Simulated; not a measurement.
## Geometry relaxation, with input and output: ZnO (part 1 of 2)

- system: ZnO (P1, 4 atoms in the cell)
- method: DFT LDA, scalar-relativistic, plane waves, PAW, no spin polarisation

The structure derives from an entry of the Crystallography Open Database. It belongs to a series of runs on one base structure; here: atom 2 moved 0.45 A; relaxed back. Figures and captions count atoms from 1; the log counts them from 0 in places.

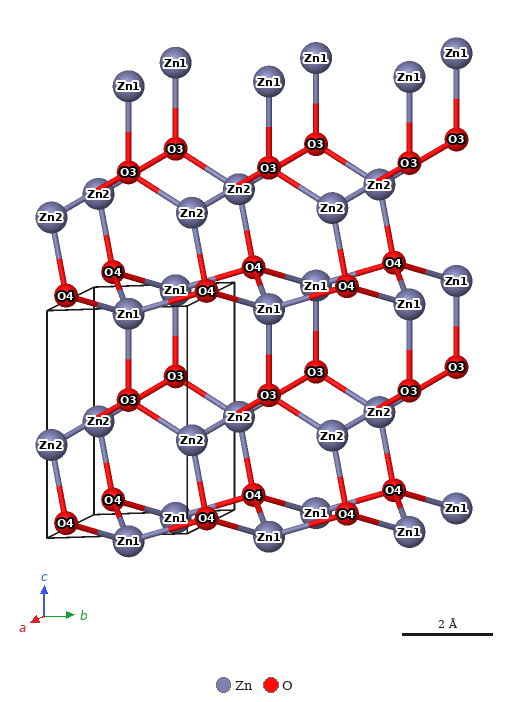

*The structure as given in the input (ball-and-stick view of the cell of the calculation, set on other vectors, repeated 2 × 3 × 2, seen slightly off an axis; atoms are numbered from 1 in the order of the input).*

**Input file**
```yaml
crystal:
  lattice:
    - [3.1872337797, 0.0, 0.0]
    - [-1.5936168898, 2.760225421, 0.0]
    - [0.0, 0.0, 5.1520568525]
  atoms:
    - { symbol: Zn, position: [0.2989302917, 0.6417112864, -0.0088645465] }
    - { symbol: Zn, position: [0.7698757916, 0.4081994742, 0.5338585056] }
    - { symbol: O, position: [0.2989302917, 0.6417112864, 0.3696030205] }
    - { symbol: O, position: [0.632263625, 0.308377953, 0.8696030205] }
basis:
  ecutwfc: 420
kpoints:
  mp_grid: { grid: [12, 12, 6] }
hamiltonian:
  xc: lda
scf:
  occupations: { method: gaussian, width: 0.05 }
output:
  forces: true
  stress: true
  eigenvalues: true
relax:
  adjacent_minimum: "off"
  f_tol: 0.01
  max_steps: 80
  cell: { stress_tol: 0.1 }
```

Launched with:
```bash
dft run input.yaml --threads 1 --pin off --max-ram 2560MiB --backend cpu --events-out ev --progress --plain --runs-dir out
```

**Output**
```
Engine: dft, aarch64-unknown-linux-gnu
Pseudopotentials: kind: paw
Pseudopotential: Zn, paw, valence charge 12, recommended cutoff 420 eV (normal), Zn.paw
Pseudopotential: O, paw, valence charge 6, recommended cutoff 420 eV (normal), O.paw
Functional definition: SPW92
  exchange = slater_x
  correlation = pw_c
Crystal: 4 atoms, lattice volume = 45.325 Å³
Basis set: ecut = 420 eV, 881 PW (Γ)
Bands: 22, of which v1, the nominal top of the filled ones, is band 18 counted from 1 (17 counted from 0)
Symmetry: 1 space group operations
Space group: P1 (ITA 1), of the structure as read, at distance tolerance 3.6e-5 Å
k-points: 436 of 864 (time reversal used)
Non-local potential: Zn, projectors of the file, l = 0: 2, l = 1: 2, l = 2: 3, l = 3: 1
Non-local potential: O, projectors of the file, l = 0: 2, l = 1: 2, l = 2: 1
PAW form: soft (Blöchl's): semilocal exchange-correlation on the pseudo side does not see the compensation charge
PAW frozen core: Zn, regenerated for the run's functional, and the local potential with it (the file was generated under x = pbe(κ = 0.804, μ = 0.2195149727645171), c = pbe(β = 0.06672455060314922))
PAW frozen core: O, regenerated for the run's functional, and the local potential with it (the file was generated under x = pbe(κ = 0.804, μ = 0.2195149727645171), c = pbe(β = 0.06672455060314922))
PAW one-centre angular grid: Zn, 590 points (default); XC on 64 Gauss nodes
PAW one-centre angular grid: O, 110 points (default); XC on 64 Gauss nodes
Initial density: superposition of atomic densities (neutral atoms: chi_scale 0, normalization atom), corrected by the library's trained network
Initial wavefunctions: pseudopotential atomic-orbital guess
Functional: x = slater, c = lda
SCF iter   1: F=—  HF=-7603.135887 eV  |F-HF|=—  |Δ(HF+E_count)|=         —  Δρ=1.78e-2  dr2=1.18e-1  ethr=1.77e-3  ⟨swp⟩=6.2  Hψ=43013  notcnv=0
preconditioner: auto → Resta (q_TF=auto, 2.626 Å⁻¹)  ε∞=7.6  [insulator: Δε(μ)=0.784 eV  Ē_g=12.855 eV  σ=0.050 eV  W_gap=1.00  n_scr=22 (ndim 8)  ℏωp=33.1 eV  f_vac=0.023  D(μ)=0.00/eV (n_scr^D=0)  ε∞_Penn≈7.6]
SCF iter   2: F=—  HF=-7603.105095 eV  |F-HF|=—  |Δ(HF+E_count)|=   3.08e-2  Δρ=3.57e-3  dr2=2.70e-3  ethr=3.29e-4  ⟨swp⟩=3.0  Hψ=22672  notcnv=0
SCF iter   3: F=—  HF=-7603.104264 eV  |F-HF|=—  |Δ(HF+E_count)|=   8.31e-4  Δρ=2.16e-3  dr2=1.24e-3  ethr=7.51e-6  ⟨swp⟩=2.7  Hψ=17506  notcnv=0
SCF iter   4: F=—  HF=-7603.104010 eV  |F-HF|=—  |Δ(HF+E_count)|=   2.54e-4  Δρ=9.44e-4  dr2=2.77e-4  ethr=3.43e-6  ⟨swp⟩=2.0  Hψ=16074  notcnv=0
SCF iter   5: F=—  HF=-7603.103869 eV  |F-HF|=—  |Δ(HF+E_count)|=   1.41e-4  Δρ=2.22e-4  dr2=1.91e-5  ethr=7.70e-7  ⟨swp⟩=2.0  Hψ=16568  notcnv=0
SCF iter   6: F=—  HF=-7603.103877 eV  |F-HF|=—  |Δ(HF+E_count)|=   7.80e-6  Δρ=1.89e-4  dr2=1.32e-5  ethr=5.31e-8  ⟨swp⟩=2.0  Hψ=17121  notcnv=0
SCF iter   7: F=—  HF=-7603.103874 eV  |F-HF|=—  |Δ(HF+E_count)|=   2.89e-6  Δρ=2.60e-5  dr2=2.75e-7  ethr=3.66e-8  ⟨swp⟩=2.4  Hψ=16243  notcnv=0
SCF iter   8: F=—  HF=-7603.103874 eV  |F-HF|=—  |Δ(HF+E_count)|=   1.38e-7  Δρ=1.89e-5  dr2=1.20e-7  ethr=2.78e-10  ⟨swp⟩=5.8  Hψ=44315  notcnv=0
SCF iter   9: F=-7603.103874 eV  HF=-7603.103874 eV  |F-HF|=3.54e-8  |Δ(HF+E_count)|=   2.73e-8  Δρ=8.46e-6  dr2=4.11e-8  ethr=2.78e-10  ⟨swp⟩=4.4  Hψ=35534  notcnv=0
SCF 1 converged in 9 iterations: F = -7603.103874 eV  dr2 = 4.11e-8
  greatest PAW one-centre occupation: 0.989 electrons in one spin orbital (limit 2), on the Zn atom at site 1 (counted from 0), in its partial waves of l = 2
relax step   1: F+E_penalty+E_count = -7603.10387381 eV  Δ(F+E_penalty+E_count) = +0.000e0 eV  max|allowed force component| = 3.311e0 eV/Å  Δτ_max = 0.0000 Å  P = +8.532 GPa  Ω = 45.325 Å³  (9 SCF iters, dr2 threshold 1.00e-7 eV, accepted)
Crystal: 4 atoms, lattice volume = 45.173 Å³
Basis set: ecut = 420 eV, 885 PW (Γ)
Initial density: handed on by an earlier stage of this run
Initial wavefunctions: those handed on with the density
iter 1 solved again at ethr=7.99e-5 eV; its pass at ethr=3.10e-3 eV (dr2=2.88e-2 eV) is discarded
SCF iter   1: F=—  HF=-7603.478893 eV  |F-HF|=—  |Δ(HF+E_count)|=         —  Δρ=1.06e-2  dr2=2.80e-2  ethr=7.99e-5  ⟨swp⟩=1.4  Hψ=56531  notcnv=0
preconditioner: auto → Resta (q_TF=auto, 2.627 Å⁻¹)  ε∞=7.6  [insulator: Δε(μ)=0.894 eV  Ē_g=12.952 eV  σ=0.050 eV  W_gap=1.00  n_scr=22 (ndim 8)  ℏωp=33.1 eV  f_vac=0.016  D(μ)=0.00/eV (n_scr^D=0)  ε∞_Penn≈7.6]
SCF iter   2: F=—  HF=-7603.469442 eV  |F-HF|=—  |Δ(HF+E_count)|=   9.45e-3  Δρ=4.54e-3  dr2=5.14e-3  ethr=7.77e-5  ⟨swp⟩=2.4  Hψ=17061  notcnv=0
SCF iter   3: F=—  HF=-7603.467311 eV  |F-HF|=—  |Δ(HF+E_count)|=   2.13e-3  Δρ=2.09e-3  dr2=1.49e-3  ethr=1.43e-5  ⟨swp⟩=2.0  Hψ=18192  notcnv=0
SCF iter   4: F=—  HF=-7603.466835 eV  |F-HF|=—  |Δ(HF+E_count)|=   4.77e-4  Δρ=5.45e-4  dr2=2.32e-4  ethr=4.15e-6  ⟨swp⟩=2.0  Hψ=16536  notcnv=0
SCF iter   5: F=—  HF=-7603.466814 eV  |F-HF|=—  |Δ(HF+E_count)|=   2.07e-5  Δρ=3.20e-4  dr2=8.30e-5  ethr=6.44e-7  ⟨swp⟩=2.1  Hψ=16240  notcnv=0
SCF iter   6: F=—  HF=-7603.466782 eV  |F-HF|=—  |Δ(HF+E_count)|=   3.22e-5  Δρ=1.10e-4  dr2=1.29e-5  ethr=2.31e-7  ⟨swp⟩=2.0  Hψ=16671  notcnv=0
SCF iter   7: F=—  HF=-7603.466780 eV  |F-HF|=—  |Δ(HF+E_count)|=   1.50e-6  Δρ=1.15e-4  dr2=3.70e-6  ethr=3.58e-8  ⟨swp⟩=2.0  Hψ=16488  notcnv=0
SCF iter   8: F=-7603.466779 eV  HF=-7603.466779 eV  |F-HF|=2.06e-7  |Δ(HF+E_count)|=   1.21e-6  Δρ=2.61e-5  dr2=2.32e-7  ethr=1.11e-9  ⟨swp⟩=3.3  Hψ=44842  notcnv=0
SCF 2 converged in 8 iterations: F = -7603.466779 eV  dr2 = 2.32e-7
relax step   2: F+E_penalty+E_count = -7603.46677901 eV  Δ(F+E_penalty+E_count) = -3.629e-1 eV  max|allowed force component| = 2.282e0 eV/Å  Δτ_max = 0.0532 Å  P = +4.589 GPa  Ω = 45.173 Å³  energy of the carried Pulay correction = +8.371e-4 eV  (8 SCF iters, dr2 threshold 4.00e-7 eV, accepted)
Crystal: 4 atoms, lattice volume = 44.782 Å³
Basis set: ecut = 420 eV, 877 PW (Γ)
iter 1 solved again at ethr=5.20e-4 eV; its pass at ethr=3.10e-3 eV (dr2=1.87e-1 eV) is discarded
SCF iter   1: F=—  HF=-7603.979608 eV  |F-HF|=—  |Δ(HF+E_count)|=         —  Δρ=2.94e-2  dr2=1.89e-1  ethr=5.20e-4  ⟨swp⟩=1.0  Hψ=55312  notcnv=0
preconditioner: auto → Resta (q_TF=auto, 2.631 Å⁻¹)  ε∞=7.4  [insulator: Δε(μ)=0.896 eV  Ē_g=13.116 eV  σ=0.050 eV  W_gap=1.00  n_scr=22 (ndim 8)  ℏωp=33.3 eV  f_vac=0.020  D(μ)=0.00/eV (n_scr^D=0)  ε∞_Penn≈7.4]
SCF iter   2: F=—  HF=-7603.909810 eV  |F-HF|=—  |Δ(HF+E_count)|=   6.98e-2  Δρ=1.26e-2  dr2=3.60e-2  ethr=5.20e-4  ⟨swp⟩=2.1  Hψ=16378  notcnv=0
SCF iter   3: F=—  HF=-7603.894566 eV  |F-HF|=—  |Δ(HF+E_count)|=   1.52e-2  Δρ=5.52e-3  dr2=8.33e-3  ethr=1.00e-4  ⟨swp⟩=2.1  Hψ=20553  notcnv=0
SCF iter   4: F=—  HF=-7603.891216 eV  |F-HF|=—  |Δ(HF+E_count)|=   3.35e-3  Δρ=1.16e-3  dr2=5.87e-4  ethr=2.31e-5  ⟨swp⟩=2.0  Hψ=19194  notcnv=0
SCF iter   5: F=—  HF=-7603.891499 eV  |F-HF|=—  |Δ(HF+E_count)|=   2.83e-4  Δρ=7.07e-4  dr2=1.94e-4  ethr=1.63e-6  ⟨swp⟩=2.0  Hψ=16833  notcnv=0
SCF iter   6: F=—  HF=-7603.891437 eV  |F-HF|=—  |Δ(HF+E_count)|=   6.23e-5  Δρ=1.88e-4  dr2=4.04e-5  ethr=5.38e-7  ⟨swp⟩=2.0  Hψ=16933  notcnv=0
SCF iter   7: F=—  HF=-7603.891429 eV  |F-HF|=—  |Δ(HF+E_count)|=   7.56e-6  Δρ=1.32e-4  dr2=7.61e-6  ethr=1.12e-7  ⟨swp⟩=2.9  Hψ=16333  notcnv=0
SCF iter   8: F=—  HF=-7603.891427 eV  |F-HF|=—  |Δ(HF+E_count)|=   1.96e-6  Δρ=6.42e-5  dr2=2.11e-6  ethr=2.11e-8  ⟨swp⟩=2.0  Hψ=17413  notcnv=0
SCF iter   9: F=-7603.891426 eV  HF=-7603.891426 eV  |F-HF|=1.46e-7  |Δ(HF+E_count)|=   7.11e-7  Δρ=1.69e-5  dr2=1.39e-7  ethr=1.11e-9  ⟨swp⟩=3.1  Hψ=43562  notcnv=0
SCF 3 converged in 9 iterations: F = -7603.891426 eV  dr2 = 1.39e-7
  greatest PAW one-centre occupation: 0.988 electrons in one spin orbital (limit 2), on the Zn atom at site 1 (counted from 0), in its partial waves of l = 2
relax step   3: F+E_penalty+E_count = -7603.89142627 eV  Δ(F+E_penalty+E_count) = -4.246e-1 eV  max|allowed force component| = 7.274e-1 eV/Å  Δτ_max = 0.2000 Å  P = +2.174 GPa  Ω = 44.782 Å³  energy of the carried Pulay correction = +3.001e-3 eV  (9 SCF iters, dr2 threshold 4.00e-7 eV, accepted)
Crystal: 4 atoms, lattice volume = 45.235 Å³
Basis set: ecut = 420 eV, 889 PW (Γ)
iter 1 solved again at ethr=1.13e-4 eV; its pass at ethr=3.10e-3 eV (dr2=4.06e-2 eV) is discarded
SCF iter   1: F=—  HF=-7603.960918 eV  |F-HF|=—  |Δ(HF+E_count)|=         —  Δρ=1.46e-2  dr2=4.06e-2  ethr=1.13e-4  ⟨swp⟩=1.0  Hψ=52305  notcnv=0
preconditioner: auto → Resta (q_TF=auto, 2.626 Å⁻¹)  ε∞=7.5  [insulator: Δε(μ)=0.806 eV  Ē_g=12.944 eV  σ=0.050 eV  W_gap=1.00  n_scr=22 (ndim 8)  ℏωp=33.1 eV  f_vac=0.026  D(μ)=0.00/eV (n_scr^D=0)  ε∞_Penn≈7.5]
SCF iter   2: F=—  HF=-7603.944076 eV  |F-HF|=—  |Δ(HF+E_count)|=   1.68e-2  Δρ=6.95e-3  dr2=9.32e-3  ethr=1.13e-4  ⟨swp⟩=2.8  Hψ=17633  notcnv=0
SCF iter   3: F=—  HF=-7603.940162 eV  |F-HF|=—  |Δ(HF+E_count)|=   3.91e-3  Δρ=1.60e-3  dr2=6.49e-4  ethr=2.59e-5  ⟨swp⟩=2.0  Hψ=18278  notcnv=0
SCF iter   4: F=—  HF=-7603.939844 eV  |F-HF|=—  |Δ(HF+E_count)|=   3.18e-4  Δρ=4.38e-4  dr2=5.35e-5  ethr=1.80e-6  ⟨swp⟩=2.0  Hψ=16565  notcnv=0
SCF iter   5: F=—  HF=-7603.939901 eV  |F-HF|=—  |Δ(HF+E_count)|=   5.69e-5  Δρ=2.16e-4  dr2=1.63e-5  ethr=1.49e-7  ⟨swp⟩=2.0  Hψ=16568  notcnv=0
SCF iter   6: F=—  HF=-7603.939898 eV  |F-HF|=—  |Δ(HF+E_count)|=   3.32e-6  Δρ=5.26e-5  dr2=2.32e-6  ethr=4.54e-8  ⟨swp⟩=2.2  Hψ=16544  notcnv=0
SCF iter   7: F=-7603.939897 eV  HF=-7603.939897 eV  |F-HF|=1.81e-7  |Δ(HF+E_count)|=   5.36e-7  Δρ=1.62e-5  dr2=2.89e-7  ethr=1.11e-9  ⟨swp⟩=5.0  Hψ=42861  notcnv=0
SCF 4 converged in 7 iterations: F = -7603.939897 eV  dr2 = 2.89e-7
  greatest PAW one-centre occupation: 0.987 electrons in one spin orbital (limit 2), on the Zn atom at site 0 (counted from 0), in its partial waves of l = 2
relax step   4: F+E_penalty+E_count = -7603.93989682 eV  Δ(F+E_penalty+E_count) = -4.847e-2 eV  max|allowed force component| = 1.573e-2 eV/Å  Δτ_max = 0.0954 Å  P = +0.258 GPa  Ω = 45.235 Å³  energy of the carried Pulay correction = +4.950e-4 eV  (7 SCF iters, dr2 threshold 4.00e-7 eV, accepted)
Crystal: 4 atoms, lattice volume = 45.305 Å³
iter 1 solved again at ethr=5.96e-7 eV; its pass at ethr=3.10e-3 eV (dr2=2.14e-4 eV) is discarded
SCF iter   1: F=—  HF=-7603.940139 eV  |F-HF|=—  |Δ(HF+E_count)|=         —  Δρ=1.07e-3  dr2=2.09e-4  ethr=5.96e-7  ⟨swp⟩=2.1  Hψ=49175  notcnv=0
preconditioner: auto → Resta (q_TF=auto, 2.626 Å⁻¹)  ε∞=7.6  [insulator: Δε(μ)=0.798 eV  Ē_g=12.913 eV  σ=0.050 eV  W_gap=1.00  n_scr=22 (ndim 8)  ℏωp=33.1 eV  f_vac=0.025  D(μ)=0.00/eV (n_scr^D=0)  ε∞_Penn≈7.6]
SCF iter   2: F=—  HF=-7603.940061 eV  |F-HF|=—  |Δ(HF+E_count)|=   7.81e-5  Δρ=5.33e-4  dr2=5.31e-5  ethr=5.80e-7  ⟨swp⟩=2.0  Hψ=16438  notcnv=0
SCF iter   3: F=—  HF=-7603.940040 eV  |F-HF|=—  |Δ(HF+E_count)|=   2.11e-5  Δρ=9.00e-5  dr2=2.78e-6  ethr=1.48e-7  ⟨swp⟩=2.0  Hψ=15479  notcnv=0
SCF iter   4: F=—  HF=-7603.940039 eV  |F-HF|=—  |Δ(HF+E_count)|=   3.24e-7  Δρ=4.29e-5  dr2=6.38e-7  ethr=1.11e-9  ⟨swp⟩=6.0  Hψ=46526  notcnv=0
SCF iter   5: F=-7603.940039 eV  HF=-7603.940039 eV  |F-HF|=4.06e-7  |Δ(HF+E_count)|=   2.76e-8  Δρ=3.28e-5  dr2=3.84e-7  ethr=1.11e-9  ⟨swp⟩=5.2  Hψ=42224  notcnv=0
SCF 5 converged in 5 iterations: F = -7603.940039 eV  dr2 = 3.84e-7
relax step   5: F+E_penalty+E_count = -7603.94003887 eV  Δ(F+E_penalty+E_count) = -1.420e-4 eV  max|allowed force component| = 5.498e-4 eV/Å  Δτ_max = 0.0062 Å  P = -0.000 GPa  Ω = 45.305 Å³  energy of the carried Pulay correction = +1.108e-4 eV  (5 SCF iters, dr2 threshold 4.00e-7 eV, accepted)
Initial wavefunctions: pseudopotential atomic-orbital guess (no wavefunctions were taken with the density)
iter 1 solved again at ethr=1.99e-7 eV; its pass at ethr=3.10e-3 eV (dr2=7.16e-5 eV) is discarded
```

The LDA cell relaxation behind this (4 atoms in its input) took 5.9 min on one thread of Arm Neoverse V1, with a peak memory of 0.69 GiB. The host was shared, so the time is rough. The program was a development build.
